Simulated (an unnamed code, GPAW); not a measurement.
**Sn2SO (model structure): plasmons and their dispersion**

What would EELS show for Sn2SO (model structure) at finite q? The structure is a model built here, which may or may not match a known phase. It was built so: 1 of the 2 S atoms of the cell replaced by O in the P-1 structure of SnS. The cell is first relaxed with the unnamed code.

Program: GPAW 26.7.0. Level of theory: DFT, PBE, plane-wave PAW (GPAW data sets), scalar-relativistic, RPA, finite momentum transfer. Results are calculated unless marked as measured.

**1. The starting structure**

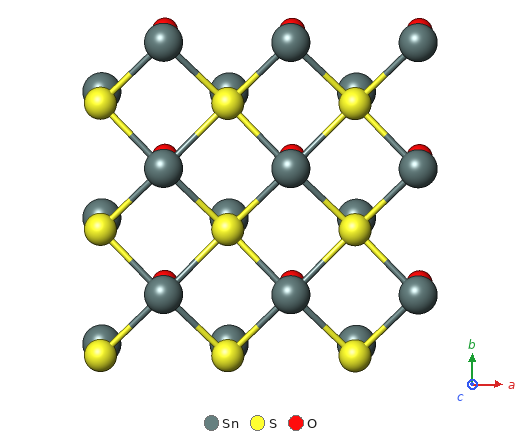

The starting structure, seen from above (tin teal, sulfur yellow, oxygen red). 3×3×1 cells are drawn.

As a file:

```cif
data_structure
_symmetry_space_group_name_H-M 'P1'
_symmetry_Int_Tables_number 1
_cell_length_a 3.7927
_cell_length_b 3.7950
_cell_length_c 10.1682
_cell_angle_alpha 81.934
_cell_angle_beta 89.344
_cell_angle_gamma 89.991
_cell_volume 144.90
loop_
_atom_site_label
_atom_site_type_symbol
_atom_site_symmetry_multiplicity
_atom_site_Wyckoff_symbol
_atom_site_fract_x
_atom_site_fract_y
_atom_site_fract_z
_atom_site_occupancy
Sn1 Sn 1 a 0.74229 0.69624 0.63438 1
Sn2 Sn 1 a 0.25771 0.30376 0.36562 1
S1 S 1 a 0.24691 0.21235 0.60038 1
O1 O 1 a 0.75309 0.78765 0.39962 1
```

**2. Relaxation**

Spectra hang on bond lengths, so the cell is first brought to its minimum.

This step: DFT, PBE, plane-wave PAW, default files, scalar-relativistic, relaxation (unnamed code).

File input.yaml:

```yaml
crystal:
  lattice:
    - [3.79269186, 0.0, 0.0]
    - [0.00059044, 3.79504311, 0.0]
    - [0.11645248, 1.42677266, 10.06693218]
  atoms:
    - { symbol: Sn, position: [0.74229024, 0.69623983, 0.63437818] }
    - { symbol: Sn, position: [0.25770976, 0.30376017, 0.36562182] }
    - { symbol: S, position: [0.2469116, 0.2123543, 0.60038195] }
    - { symbol: O, position: [0.7530884, 0.7876457, 0.39961805] }
kpoints:
  mp_grid: { grid: [6, 6, 3] }
scf:
  occupations: { method: fermi_dirac, width: 0.05 }
hamiltonian:
  xc: pbe
output:
  forces: true
  stress: true
relax:
  f_tol: 0.02
  max_steps: 50
  cell: {}
```

The run is started by

```
$ dft run input.yaml --threads 1 --pin off --max-ram 4096MiB --backend cpu --events-out ev --progress --plain --runs-dir out
```

Numbers of over 12 decimals in the logs are rounded to 6 here.

Log:

```text
Engine: dft, aarch64-unknown-linux-gnu
Pseudopotentials: kind: paw
Pseudopotential: Sn, paw, valence charge 14, recommended cutoff 420 eV (normal), Sn.paw
Pseudopotential: S, paw, valence charge 6, recommended cutoff 420 eV (normal), S.paw
Pseudopotential: O, paw, valence charge 6, recommended cutoff 420 eV (normal), O.paw
Functional definition: PBE
  parameter kappa = 0.804
[...]
cell:  # Å, volume = 95.8486 Å³
    - [4.640905, 0.00126039, -0.176986]
    - [0.00198366, 3.666576, 0.113790]
    - [-0.326803, 1.680432, 5.697426]
  atoms:
    - { symbol: Sn, position: [0.803764, 0.632847, 0.730929] }
    - { symbol: Sn, position: [0.390739, 0.383714, 0.236254] }
    - { symbol: S, position: [0.184131, 0.166405, 0.665165] }
    - { symbol: O, position: [0.621366, 0.817034, 0.367652] }
[key lines of the parts left out:]
SCF converged after 6 iterations
Free energy (F): -13518.492423 eV
Fermi energy:    7.270291 eV
P = ⅓ Tr σ = 0.0029 GPa (0.029 kbar)
```

Run time: 14 min. Hardware: 1 thread of Arm Neoverse V1, shared host; peak memory 0.54 GiB.

Step by step (22 of 48):

| step | energy less that of the first step (eV) | largest force component (eV/Å) | pressure (GPa) | volume (Å³) |
| --- | --- | --- | --- | --- |
| 1 | 0.0000 | 2.2977 | 2.03 | 144.90 |
| 3 | -0.3015 | 0.2417 | 0.04 | 149.06 |
| 5 | -0.4626 | 0.6335 | 0.53 | 156.47 |
| 8 | -0.7614 | 0.1778 | -0.03 | 162.31 |
| 10 | -0.8122 | 0.5030 | 0.00 | 156.21 |
| 12 | -0.9219 | 0.2113 | -0.41 | 155.35 |
| 14 | -0.9367 | 0.1684 | -0.06 | 152.44 |
| 17 | -0.9455 | 0.0018 | 0.00 | 146.45 |
| 19 | -0.9508 | 0.0355 | 0.02 | 139.88 |
| 21 | -0.9629 | 0.1068 | 0.16 | 126.48 |
| 23 | -0.9668 | 0.6922 | 1.33 | 110.46 |
| 26 | -1.0067 | 0.1922 | 0.39 | 104.68 |
| 28 | -1.0712 | 0.1628 | 0.58 | 93.53 |
| 30 | -1.0851 | 0.1666 | 0.23 | 93.51 |
| 32 | -1.0328 | 0.3869 | -1.63 | 100.53 |
| 35* | -1.1172 | 0.0058 | 0.27 | 93.13 |
| 37 | -1.1253 | 0.0726 | -0.22 | 95.12 |
| 39 | -1.1279 | 0.0093 | 0.01 | 94.99 |
| 41* | -1.1323 | 0.0114 | 0.04 | 95.13 |
| 44 | -1.1322 | 0.0056 | -0.01 | 95.71 |
| 46* | -1.1330 | 0.0099 | 0.03 | 95.80 |
| 48* | -1.1330 | 0.0007 | 0.00 | 95.85 |

Relaxation steps marked * repeat the geometry before them on a plane-wave basis chosen anew for their cell, so energy and pressure can jump there. Other such steps can lie between the rows shown. Relaxation steps 13, 23, 32, 43 were tried and not accepted.

| cell as run | before | after | change |
| --- | --- | --- | --- |
| a (Å) | 3.793 | 4.644 | +22.5 % |
| b (Å) | 3.795 | 3.668 | -3.3 % |
| α (°) | 81.93 | 71.82 | -12.3 % |
| β (°) | 89.34 | 95.24 | +6.6 % |
| γ (°) | 89.99 | 90.02 | +0.0 % |

The atoms that moved most (Å, along periodic axes as changes of fractional coordinates times the final cell, across vacuum about the mean position):

| atom | dx | dy | dz | length |
| --- | --- | --- | --- | --- |
| Sn2 | 0.629 | 0.236 | -0.209 | 0.703 |
| O4 | -0.624 | 0.174 | 0.250 | 0.694 |
| Sn1 | 0.285 | -0.230 | -0.011 | 0.366 |
| S3 | -0.289 | -0.179 | -0.031 | 0.342 |

Final coordinates:

```xyz
4
Lattice="4.6409 0.0013 -0.1770 0.0020 3.6666 0.1138 -0.3268 1.6804 5.6974" Properties=species:S:1:pos:R:3
Sn    3.4926    3.5497    4.0942
Sn    1.7369    1.8044    1.3205
S     0.6375    1.7281    3.7761
O     2.7652    3.6143    2.0777
```

The relaxation ends with a largest force component of 7.5e-4 eV/Å.

**3. Ground state**

First the ground state: is it a metal or has it a gap?

This step: DFT, PBE, plane-wave PAW (GPAW data sets), scalar-relativistic, ground state (GPAW 26.7.0).

File gs.py:

```python
from ase import Atoms
from ase.dft.bandgap import bandgap
from gpaw import GPAW, PW, FermiDirac

atoms = Atoms(['Sn', 'Sn', 'S', 'O'],
              cell=[[4.640904974800, 0.001260388200, -0.176986189800],
                    [0.001983658000, 3.666575662000, 0.113790007500],
                    [-0.326803450900, 1.680431545300, 5.697425566900]],
              scaled_positions=[[0.803763886200, 0.632847288600, 0.730929018000],
                                [0.390738987800, 0.383713563700, 0.236253897100],
                                [0.184131311000, 0.166404855000, 0.665165489800],
                                [0.621365815000, 0.817034292800, 0.367651595100]],
              pbc=[True, True, True])
atoms.calc = GPAW(mode=PW(500), xc='PBE', kpts={'size': (5, 7, 4), 'gamma': True},
                  occupations=FermiDirac(0.05), maxiter=150, txt='gs.txt')
print('energy (eV)', atoms.get_potential_energy())
print('Fermi level (eV)', atoms.calc.get_fermi_level())
print('valence electrons', atoms.calc.get_number_of_electrons())
print('gap (eV)', bandgap(atoms.calc, output=None)[0])
print('direct gap (eV)', bandgap(atoms.calc, direct=True, output=None)[0])
atoms.calc.write('gs.gpw')
```

The run is started by

```
$ OMP_NUM_THREADS=1 python gs.py
```

Log:

```text
__  _  _
 | _ |_)|_||  |
 |__||  | ||/\| - 26.7.0

Versions:
  Python: 3.12.14
  ASE:    3.29.0
  Numpy:  2.5.5
  Scipy:  1.18.1
  Libxc:  7.0.0

Input parameters:
  mode=PW(ecut=500.0),
  kpts=MonkhorstPack(size=(5, 7, 4), gamma=True),
  maxiter=150,
  occupations=Occupations(name='fermi-dirac', width=0.05, fixmagmom=False),
  xc=XC(name='PBE')

Diagonalizing LCAO Hamiltonian
Converting LCAO to pw mode

[...]
|         12 |        -2.373 |     2.000 |
|         13 |        -0.838 |     2.000 |
[...]
|         24 |         9.624 |     0.000 |
|         25 |        11.767 |     0.000 |

Gap: 1.210 eV
Transition (v -> c):
  (s=0, k=13, n=19, [0.00, 0.43, 0.25]) -> (s=0, k=13, n=20, [0.00, 0.43, 0.25])
No difference between direct/indirect transitions

--- standard output ---
energy (eV) -20.041385
Fermi level (eV) 4.915408
valence electrons 40.0
gap (eV) 1.210442
direct gap (eV) 1.210442
[key lines of the parts left out:]
Converged in 10 steps
Free energy:     -20.041386
dipole moment: (0.804667, -2.993446, -0.760066)  # |e|*Ang
```

Read-outs, printed or worked out from the files:

```
energy                 : -20.04 eV
Fermi energy           : 4.915 eV
gap on the k-mesh      : 1.210 eV
direct gap on the mesh : 1.210 eV
electrons              : 40
```

There is a gap, 1.21 eV on this mesh (points off the mesh can give less).

**4. Bands for the response**

At the fixed density, many empty bands are solved on the mesh of the response, since the spectrum sums over them.

This step: DFT, PBE, plane-wave PAW (GPAW data sets), scalar-relativistic, bands at fixed density (GPAW 26.7.0).

File nscf.py:

```python
from ase.dft.bandgap import bandgap
from gpaw import GPAW, FermiDirac

calc = GPAW('gs.gpw').fixed_density(kpts={'size': (7, 9, 6), 'gamma': True}, nbands=72, convergence={'bands': 66},
                                    occupations=FermiDirac(0.001), txt='nscf.txt')
print('gap (eV)', bandgap(calc, output=None)[0])
print('direct gap (eV)', bandgap(calc, direct=True, output=None)[0])
print('top band over the Fermi level (eV)', min(calc.get_eigenvalues(kpt=k)[65] for k in range(len(calc.get_ibz_k_points()))) - calc.get_fermi_level())
calc.write('full.gpw', mode='all')
```

The run is started by

```
$ OMP_NUM_THREADS=1 python nscf.py
```

Log:

```text
Diagonalizing LCAO Hamiltonian
Converting LCAO to pw mode
convergence criteria:
- Maximum integral of absolute [eigenst]ate change: 4e-08 eV^2 / valence electron
maximum number of iterations: 150

SCF iterations
|iter     |      energy | eigst |  dens |
|iter:   1||             | +3.54 |       |
|iter:   2||             | +2.30 |       |
|iter:   3||             | +1.28 |       |
[...]
|iter:  21||             | -6.90 |       |
|iter:  22||             | -7.25 |       |
|iter:  23||             | -7.54c|       |
SCF steps: 23
  __  _  _
 | _ |_)|_||  |
 |__||  | ||/\| - 26.7.0

Versions:
  Python: 3.12.14
  ASE:    3.29.0
  Numpy:  2.5.5
  Scipy:  1.18.1
  Libxc:  7.0.0

Input parameters:
  mode=PW(ecut=500.0),
  convergence={'bands': 66},
  gpts=array([24, 20, 32]),
  kpts=MonkhorstPack(size=(7, 9, 6), gamma=True),
  maxiter=150,
  nbands=72,
  occupations=Occupations(name='fermi-dirac', width=0.001, fixmagmom=False),
  parallel={},
  xc=XC(name='PBE')

--- standard output ---
gap (eV) 1.199495
direct gap (eV) 1.199495
top band over the Fermi level (eV) 29.016044
```

This step gave:

```
gap on the k-mesh      : 1.199 eV
direct gap on the mesh : 1.199 eV
```

**5. Loss at finite momentum**

The inverse dielectric function at finite momentum is what electrons and inelastic X-rays measure.

This step: DFT, PBE, plane-wave PAW (GPAW data sets), scalar-relativistic, RPA, finite momentum transfer (GPAW 26.7.0).

File eels.py:

```python
import numpy as np
from gpaw.response.df import DielectricFunction

df = DielectricFunction('full.gpw', frequencies={'type': 'nonlinear', 'domega0': 0.03, 'omega2': 8},
                        ecut=60,
                        eta=0.1,
                        nbands=66,
                        txt='df.txt')
for i, q_c in enumerate([[0.1428571429, 0.0000000000, 0.0000000000], [0.2857142857, 0.0000000000, 0.0000000000], [0.5714285714, 0.0000000000, 0.0000000000]]):
    df.get_eels_spectrum(xc='RPA', q_c=np.array(q_c), filename=f'eels_{i}.csv')
```

The run is started by

```
$ OMP_NUM_THREADS=1 python eels.py
```

Log:

```text
Using integrator: PointIntegrator
NonLinearFrequencyDescriptor(from 0.000 to 53.065 eV, 473 points)
Nonperiodic BCs:  [False False False]
Using integrator: PointIntegrator
NonLinearFrequencyDescriptor(from 0.000 to 53.065 eV, 473 points)
Nonperiodic BCs:  [False False False]

Calculating chi0 body with:
    Ground state adapter containing:
    Number of spins: 1
    Number of kpoints: 378
    Number of irreducible kpoints: 190
    Number of completely occupied states: 20
    Number of partially occupied states: 20

    Linear response parametrization:
    q_c: [0.1428571429, 0.0, 0.0]
    Number of frequency points: 473
    Planewave cutoff: 60.0
    Number of bands: 66
    Number of planewaves: 103
    Broadening (eta): 0.1

Integrating chi0 body.

Symmetries of q_c:
    Direct symmetries (Uq -> q): 1
    Indirect symmetries (TUq -> q): 0
In total 1 allowed symmetries.

  ( 1  0  0)
  ( 0  1  0)
  ( 0  0  1)

378 groups of equivalent kpoints. 0.0% reduction.

Integral kind: spectral function
```

This step gave:

```
centre of weight of the strongest loss peak in the window : 15.94 eV
```

The momentum lies along (1.00, 0.00, 0.06); shown as far as the bands summed reach, 29 eV; sum at mesh points, not converged in k. Table of loss function −Im 1/ε(q,E) by energy loss; read off at these points:

| energy loss (eV) | q = 0.19 Å⁻¹ | q = 0.39 Å⁻¹ | q = 0.78 Å⁻¹ |
| --- | --- | --- | --- |
| 0.0 | 0 | 0 | 0 |
| 2.0 | 0.0313 | 0.0251 | 0.0145 |
| 4.0 | 0.107 | 0.105 | 0.0711 |
| 6.0 | 0.216 | 0.191 | 0.146 |
| 8.0 | 0.475 | 0.407 | 0.313 |
| 10.0 | 0.555 | 0.519 | 0.437 |
| 12.0 | 0.748 | 0.726 | 0.591 |
| 14.0 | 1.11 | 1.04 | 0.699 |
| 16.0 | 1.80 | 1.64 | 1.02 |
| 16.3 | 1.85 | 1.68 | 1.07 |
| 17.1 | 1.43 | 1.45 | 1.26 |
| 18.0 | 1.18 | 1.18 | 1.12 |
| 20.0 | 0.727 | 0.803 | 0.964 |
| 22.0 | 0.432 | 0.478 | 0.618 |
| 24.0 | 0.530 | 0.540 | 0.631 |
| 26.0 | 0.535 | 0.549 | 0.619 |
| 27.5 | 0.678 | 0.697 | 0.749 |
| 28.0 | 0.465 | 0.466 | 0.524 |

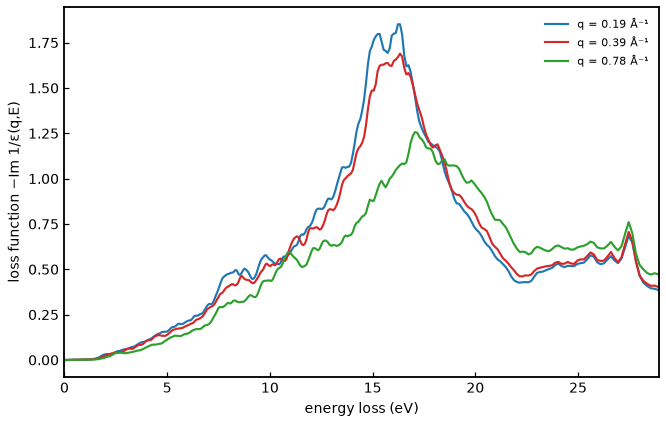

Loss function −Im 1/ε(q,E) against energy loss.

**6. Outcome**

- centre of weight of the strongest loss peak in the window (loss at finite momentum, q = 0.19 per Å): 15.9 eV

**Reading.** At q = 0.19 Å⁻¹ the loss function has distinct maxima near 15.3 eV, 16.3 eV and 27.5 eV. Loss at finite momentum: the centre of weight of the main loss peak, taken over the points above half height, moves from 15.9 eV at q = 0.19 Å⁻¹ to 17.7 eV at 0.78 Å⁻¹. Heights and fine structure depend on the k-mesh and the broadening typed. The window ends at 29 eV, and stronger loss can lie above it. Excitons are missing, and the PBE gap shifts the onset of loss.

[Machine, clock and banner lines and Python warnings are left out of the logs.]

[Logs are printed without paths, hosts, clocks, repeated set-up lines and the standing remarks that a program may print on its own settings, such as how far it seeks lower states.]

[Hosts, paths, dates, database ids (printed as entryN), source tags and the programs' standing remarks are cut or masked in the printed files.]
